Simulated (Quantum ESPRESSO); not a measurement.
**PbSe (Fm-3m): a volume series of phonon spectra**

Wanted: mode Grüneisen parameters of PbSe and a free-energy fit over volumes.

Experimental results on record:
- heat capacity C_P per formula unit 50 J/mol/K near room temperature (given in “The role of ionized impurity scattering on the thermoelectric performances of rock salt AgPbmSnSe2+m”, 2016, arxiv:1604.03822)

Calculated with Quantum ESPRESSO 7.5; DFT LDA, scalar-relativistic, plane waves, GBRV ultrasoft pseudopotentials.

## 1. Set-up

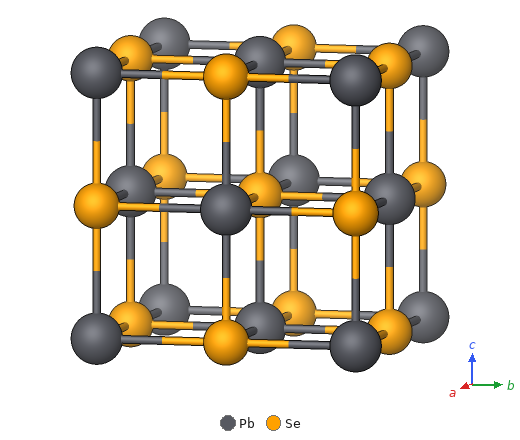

The cell as given, slightly off an axis (lead dark grey, selenium orange). This picture shows the conventional cell, with its axes. Some periodic images of atoms are drawn too.

## 2. Probe on a coarse mesh

A cheap single point shows whether the cell is a metal or an insulator and how far it is from rest; that sets the k-mesh and the occupations of what follows.

probe.in reads:

```
&control
   calculation = 'scf'
   prefix = 'x'
   outdir = './tmp'
   pseudo_dir = './pseudo'
   tprnfor = .true.
   tstress = .true.
   verbosity = 'high'
/
&system
   ibrav = 0
   nat = 2
   ntyp = 2
   ecutwfc = 40.0
   ecutrho = 240.0
   occupations = 'smearing'
   smearing = 'gaussian'
   degauss = 0.01
/
&electrons
   conv_thr = 1.0d-07
   mixing_beta = 0.7
   electron_maxstep = 100
/
ATOMIC_SPECIES
 Pb    207.2000  Pb.upf
 Se     78.9710  Se.upf
CELL_PARAMETERS angstrom
     0.000000000    3.060650000    3.060650000
     3.060650000    0.000000000    3.060650000
     3.060650000    3.060650000    0.000000000
ATOMIC_POSITIONS crystal
 Pb     0.000000000   0.000000000   0.000000000
 Se     0.500000000   0.500000000   0.500000000
K_POINTS automatic
 6 6 6 0 0 0
```

Launch:

```bash
OMP_NUM_THREADS=1 mpirun -n 8 pw.x -nk 8 -in probe.in > probe.out
```

The log of the run:

```text
Program PWSCF v.7.5

     This program is part of the open-source Quantum ESPRESSO suite
     for quantum simulation of materials; please cite
         "P. Giannozzi et al., J. Phys.:Condens. Matter 21 395502 (2009);
         "P. Giannozzi et al., J. Phys.:Condens. Matter 29 465901 (2017);
         "P. Giannozzi et al., J. Chem. Phys. 152 154105 (2020);
     in publications or presentations arising from this work. More details at

     Message from routine setup:
     using ibrav=0 with symmetry is DISCOURAGED, use correct ibrav instead

     G-vector sticks info
     --------------------
     sticks:   dense  smooth     PW     G-vecs:    dense   smooth      PW
     Sum        1111     745    223                24309    13323    2229

     Using Slab Decomposition

     bravais-lattice index     =            0
     lattice parameter (alat)  =       8.1795  a.u.
     unit-cell volume          =     386.9614 (a.u.)^3
     number of atoms/cell      =            2
     number of atomic types    =            2
     number of electrons       =        20.00
     number of Kohn-Sham states=           14
     kinetic-energy cutoff     =      40.0000  Ry
     charge density cutoff     =     240.0000  Ry
     scf convergence threshold =      1.0E-07
     mixing beta               =       0.7000
     number of iterations used =            8  plain     mixing
     Exchange-correlation= SLA  PZ   NOGX NOGC
                           (   1   1   0   0   0   0   0)

     celldm(1)=   8.179515  celldm(2)=   0.000000  celldm(3)=   0.000000
     celldm(4)=   0.000000  celldm(5)=   0.000000  celldm(6)=   0.000000

     crystal axes: (cart. coord. in units of alat)
               a(1) = (   0.000000   0.707107   0.707107 )
               a(2) = (   0.707107   0.000000   0.707107 )
               a(3) = (   0.707107   0.707107   0.000000 )

     reciprocal axes: (cart. coord. in units 2 pi/alat)
               b(1) = ( -0.707107  0.707107  0.707107 )
               b(2) = (  0.707107 -0.707107  0.707107 )
               b(3) = (  0.707107  0.707107 -0.707107 )

     PseudoPot. # 1 for Pb read from file:
     ./pseudo/Pb.upf
     Pseudo is Ultrasoft + core correction, Zval = 14.0
     Using radial grid of  899 points,  6 beta functions with:
                l(1) =   0
                l(2) =   0
                l(3) =   1
                l(4) =   1
                l(5) =   2
                l(6) =   2
     Q(r) pseudized with  6 coefficients,  rinner =    1.000   1.000   1.000
                                                       1.000   1.000

     PseudoPot. # 2 for Se read from file:
     ./pseudo/Se.upf
     Pseudo is Ultrasoft + core correction, Zval =  6.0
     Using radial grid of  877 points,  6 beta functions with:
                l(1) =   0
                l(2) =   0
                l(3) =   1
                l(4) =   1
                l(5) =   2
                l(6) =   2
     Q(r) pseudized with  8 coefficients,  rinner =    1.300   1.300   1.300
                                                       1.300   1.300

     atomic species   valence    mass     pseudopotential
     Pb               14.00   207.20000     Pb( 1.00)
     Se                6.00    78.97100     Se( 1.00)

     48 Sym. Ops., with inversion, found

                                    s                        frac. trans.

      isym =  1     identity

 cryst.   s( 1) = (     1          0          0      )
                  (     0          1          0      )
                  (     0          0          1      )

 cart.    s( 1) = (  1.0000000 -0.0000000  0.0000000 )
                  ( -0.0000000  1.0000000  0.0000000 )
                  ( -0.0000000  0.0000000  1.0000000 )

      isym =  2     180 deg rotation - cart. axis [0,0,1]

 cryst.   s( 2) = (     0          1         -1      )
                  (     1          0         -1      )
                  (     0          0         -1      )

 cart.    s( 2) = ( -1.0000000  0.0000000  0.0000000 )
                  (  0.0000000 -1.0000000  0.0000000 )
                  (  0.0000000 -0.0000000  1.0000000 )

      isym =  3     180 deg rotation - cart. axis [0,1,0]

 cryst.   s( 3) = (     0         -1          1      )
                  (     0         -1          0      )
                  (     1         -1          0      )

 cart.    s( 3) = ( -1.0000000 -0.0000000 -0.0000000 )
                  (  0.0000000  1.0000000 -0.0000000 )
                  (  0.0000000  0.0000000 -1.0000000 )

      isym =  4     180 deg rotation - cart. axis [1,0,0]

 cryst.   s( 4) = (    -1          0          0      )
                  (    -1          0          1      )
                  (    -1          1          0      )

 cart.    s( 4) = (  1.0000000  0.0000000 -0.0000000 )
                  ( -0.0000000 -1.0000000 -0.0000000 )
                  ( -0.0000000 -0.0000000 -1.0000000 )

      isym =  5     180 deg rotation - cart. axis [1,1,0]

 cryst.   s( 5) = (    -1          0          1      )
[...]
cart.    s( 5) = ( -0.0000000  1.0000000 -0.0000000 )
[...]
isym =  6     180 deg rotation - cart. axis [1,-1,0]

 cryst.   s( 6) = (     0         -1          0      )
[...]
cart.    s( 6) = (  0.0000000 -1.0000000 -0.0000000 )
[...]
isym =  7      90 deg rotation - cart. axis [0,0,-1]

 cryst.   s( 7) = (     0          1          0      )
[...]
cart.    s( 7) = (  0.0000000  1.0000000  0.0000000 )
[...]
isym =  8      90 deg rotation - cart. axis [0,0,1]

 cryst.   s( 8) = (     1          0         -1      )
[...]
cart.    s( 8) = ( -0.0000000 -1.0000000  0.0000000 )
[...]
isym =  9     180 deg rotation - cart. axis [1,0,1]

 cryst.   s( 9) = (    -1          1          0      )
[...]
cart.    s( 9) = (  0.0000000  0.0000000  1.0000000 )
[...]
isym = 10     180 deg rotation - cart. axis [-1,0,1]

 cryst.   s(10) = (     0          0         -1      )
[...]
cart.    s(10) = ( -0.0000000  0.0000000 -1.0000000 )
[...]
isym = 11      90 deg rotation - cart. axis [0,1,0]

 cryst.   s(11) = (     0          0          1      )
[...]
cart.    s(11) = ( -0.0000000 -0.0000000  1.0000000 )
[...]
isym = 12      90 deg rotation - cart. axis [0,-1,0]

 cryst.   s(12) = (     1         -1          0      )
[...]
5.5961   7.0141   9.7416  12.3096  12.3096  12.9892

     occupation numbers
     1.0000   1.0000   1.0000   1.0000   1.0000   1.0000   1.0000   1.0000
     1.0000   1.0000   0.0000   0.0000   0.0000   0.0000

          k = 0.3536 0.1179-0.1179 (  1651 PWs)   bands (ev):

    -8.9272  -8.8879  -8.8866  -8.8635  -8.8566  -5.0912  -0.0230   5.4574
     5.4814   6.4586   9.7442  11.4171  11.6344  13.3152

     occupation numbers
     1.0000   1.0000   1.0000   1.0000   1.0000   1.0000   1.0000   1.0000
     1.0000   1.0000   0.0000   0.0000   0.0000   0.0000

          k =-0.2357-0.4714 0.4714 (  1653 PWs)   bands (ev):

    -8.9345  -8.8979  -8.8791  -8.8590  -8.8485  -4.6449  -0.7815   5.0554
     5.7439   6.3868   9.5776  10.5161  11.2190  14.7477

     occupation numbers
     1.0000   1.0000   1.0000   1.0000   1.0000   1.0000   1.0000   1.0000
     1.0000   1.0000   0.0000   0.0000   0.0000   0.0000

          k =-0.1179-0.3536 0.3536 (  1644 PWs)   bands (ev):

    -8.9212  -8.9028  -8.8763  -8.8587  -8.8574  -4.7655  -0.6556   4.7405
     6.2894   7.1386   8.8985   9.8059  11.7164  15.1910

     occupation numbers
     1.0000   1.0000   1.0000   1.0000   1.0000   1.0000   1.0000   1.0000
     1.0000   1.0000   0.0000   0.0000   0.0000   0.0000

          k = 0.0000-0.2357 0.2357 (  1646 PWs)   bands (ev):

[...]
occupation numbers
[...]
k = 0.4714 0.0000-0.0000 (  1668 PWs)   bands (ev):

[...]
occupation numbers
[...]
k =-0.1179-0.5893 0.5893 (  1662 PWs)   bands (ev):

[...]
occupation numbers
[...]
k =-0.0000-0.4714 0.4714 (  1668 PWs)   bands (ev):

[...]
occupation numbers
[...]
k =-0.7071 0.0000 0.0000 (  1660 PWs)   bands (ev):

    -9.0185  -8.9032  -8.8656  -8.8382  -8.8382  -4.3556   0.3294   2.8333
[...]
occupation numbers
     1.0000   1.0000   1.0000   1.0000   1.0000   1.0000   1.0000   1.0000
[...]
k =-0.2357-0.4714 0.7071 (  1657 PWs)   bands (ev):

    -8.9529  -8.8879  -8.8848  -8.8560  -8.8507  -4.6774  -0.3427   4.3847
[...]
occupation numbers
     1.0000   1.0000   1.0000   1.0000   1.0000   1.0000   1.0000   1.0000
     1.0000   1.0000   0.0000   0.0000   0.0000   0.0000

          k =-0.1179-0.3536 0.5893 (  1652 PWs)   bands (ev):

    -8.9625  -8.8915  -8.8715  -8.8678  -8.8440  -4.4323  -0.5341   4.0490
     4.2593   7.0282   9.3657  12.0511  12.4337  15.1863

     occupation numbers
     1.0000   1.0000   1.0000   1.0000   1.0000   1.0000   1.0000   1.0000
     1.0000   1.0000   0.0000   0.0000   0.0000   0.0000

          k =-0.7071 0.2357 0.0000 (  1646 PWs)   bands (ev):

    -8.9916  -8.8877  -8.8792  -8.8552  -8.8382  -4.3339  -0.1557   3.1931
     4.0545   6.2010  10.6980  12.1555  13.2403  14.2961

     occupation numbers
     1.0000   1.0000   1.0000   1.0000   1.0000   1.0000   1.0000   1.0000
     1.0000   1.0000   0.0000   0.0000   0.0000   0.0000

     the Fermi energy is     7.9064 ev

!    total energy              =    -207.29383130 Ry
     estimated scf accuracy    <       0.00000002 Ry
     smearing contrib. (-TS)   =      -0.00012945 Ry
     internal energy E=F+TS    =    -207.29370186 Ry

     The total energy is F=E-TS. E is the sum of the following terms:
     one-electron contribution =     -39.78771637 Ry
     hartree contribution      =      32.66012189 Ry
     xc contribution           =     -92.38530367 Ry
     ewald contribution        =    -107.78080371 Ry

     convergence has been achieved in   7 iterations

     negative rho (up, down):  1.519E-02 0.000E+00

     Forces acting on atoms (cartesian axes, Ry/au):

     atom    1 type  1   force =     0.00000000    0.00000000    0.00000000
     atom    2 type  2   force =    -0.00000000    0.00000000    0.00000000
     The non-local contrib.  to forces
     atom    1 type  1   force =    -0.00000000    0.00000000   -0.00000000
     atom    2 type  2   force =    -0.00000000   -0.00000000    0.00000000
     The ionic contribution  to forces
     atom    1 type  1   force =    -0.00000000   -0.00000000   -0.00000000
     atom    2 type  2   force =    -0.00000000    0.00000000   -0.00000000
     The local contribution  to forces
     atom    1 type  1   force =     0.00000000    0.00000000    0.00000000
     atom    2 type  2   force =     0.00000000   -0.00000000    0.00000000
     The core correction contribution to forces
     atom    1 type  1   force =     0.00000000    0.00000000    0.00000000
     atom    2 type  2   force =     0.00000000    0.00000000    0.00000000
     The Hubbard contrib.    to forces
     atom    1 type  1   force =     0.00000000    0.00000000    0.00000000
     atom    2 type  2   force =     0.00000000    0.00000000    0.00000000
     The SCF correction term to forces
     atom    1 type  1   force =     0.00000000   -0.00000000    0.00000000
     atom    2 type  2   force =    -0.00000000    0.00000000    0.00000000

     Total force =     0.000000     Total SCF correction =     0.000000

     Computing stress (Cartesian axis) and pressure

     negative rho (up, down):  1.519E-02 0.000E+00
          total   stress  (Ry/bohr**3)                   (kbar)     P=      -23.12
  -0.00015717   0.00000000   0.00000000          -23.12        0.00        0.00
   0.00000000  -0.00015717   0.00000000            0.00      -23.12        0.00
   0.00000000   0.00000000  -0.00015717            0.00        0.00      -23.12

     kinetic stress (kbar)   8144.31      0.00     -0.00
                               -0.00   8144.31      0.00
                                0.00      0.00   8144.31

     local   stress (kbar)   -223.19     -0.00      0.00
                               -0.00   -223.19      0.00
                                0.00      0.00   -223.19

     nonloc. stress (kbar)   5800.73     -0.00     -0.00
                               -0.00   5800.73     -0.00
                               -0.00     -0.00   5800.73

     hartree stress (kbar)   4138.63     -0.00     -0.00
                               -0.00   4138.63     -0.00
                               -0.00     -0.00   4138.63

     exc-cor stress (kbar)  23567.07      0.00      0.00
                                0.00  23567.07      0.00
                                0.00      0.00  23567.07

     corecor stress (kbar) -27792.88      0.00     -0.00
                                0.00 -27792.88     -0.00
                               -0.00     -0.00 -27792.88

     ewald   stress (kbar) -13657.78      0.00      0.00
                                0.00 -13657.78      0.00
                                0.00      0.00 -13657.78

     hubbard stress (kbar)      0.00      0.00      0.00
                                0.00      0.00      0.00
                                0.00      0.00      0.00

     DFT-D   stress (kbar)      0.00      0.00      0.00
[...]
XDM     stress (kbar)      0.00      0.00      0.00
[...]
dft-nl  stress (kbar)      0.00      0.00      0.00
                                0.00      0.00      0.00
                                0.00      0.00      0.00

     TS-vdW  stress (kbar)      0.00      0.00      0.00
                                0.00      0.00      0.00
                                0.00      0.00      0.00

     MDB     stress (kbar)      0.00      0.00      0.00
                                0.00      0.00      0.00
                                0.00      0.00      0.00

     3D-RISM stress (kbar)      0.00      0.00      0.00
                                0.00      0.00      0.00
                                0.00      0.00      0.00

     Writing all to output data dir ./tmp/x.save/ :
     XML data file, charge density, pseudopotentials, collected wavefunctions

   JOB DONE.
```

Wall time 2.6 s (8 MPI ranks of Arm Neoverse V1, shared host); 20 s of CPU time.

This step gave:

```yaml
volume_per_atom: 28.67 Å³
pressure: -2.312 GPa
gap_on_the_k_mesh: 0.1883 eV
```

The start is under -2.3 GPa at this level and looks like an insulator or semiconductor on this mesh.

(Continued in part 2 of 6.)

[Logs are printed without paths, hosts, clocks, repeated set-up lines and the standing remarks that a program may print on its own settings, such as how far it seeks lower states.]

[Hosts, paths, dates, database ids (printed as entryN), source tags and the programs' standing remarks are cut or masked in the printed files.]

[A step with changed settings may run another functional than the one named; its input shows which.]

[Pressures of single members of a volume series are the stress at the run's cutoff; with an incomplete basis they can lie off −dE/dV of the same runs, and they are not shown converged.]
